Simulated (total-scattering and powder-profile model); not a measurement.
# Peak widths in the powder pattern of CoS₂: size and strain

CoS₂ (space group Pbca, No. 61), a = 5.444 Å, b = 5.568 Å and c = 5.539 Å (computed by DFT). The lines were simulated for neutrons of 2.41 Å with everything equal but the crystallites: large ones, ones of 50 nm and 20 nm, and ones with a microstrain of 0.2 %. The left panel shows the shape that the simulation gives one line, without its neighbours; the right one shows the widths of all lines.

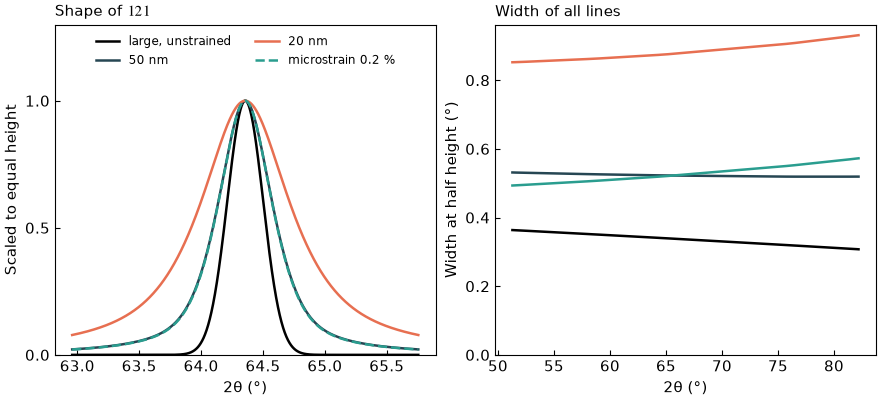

(121) at 64.4° is 0.341° wide for large, unstrained crystallites, which is the instrument's share, and 0.874° for crystallites of 20 nm. Scherrer's formula D = 0.9λ/(β cos θ), with the difference of 0.533° as β, gives 28 nm against the 20 nm put in; the two widths don't simply add, since the instrument's part is Gaussian and that of the size Lorentzian. Microstrain, a spread of the lattice constants, broadens lines by 4ε tan θ and so acts most at high angles (0.493° to 0.573° wide over this range at 0.2 %), while the size broadens them by 1/cos θ, nearly evenly at low angles. That difference tells the two apart. The structure is taken as given: this run doesn't tell whether it is the form that the compound takes at room conditions.

Measured cost of a run of the study that this comes from (pymatgen, X-ray powder pattern, CoS2): 1.3 s on 1 thread of Arm Neoverse V2, shared host.
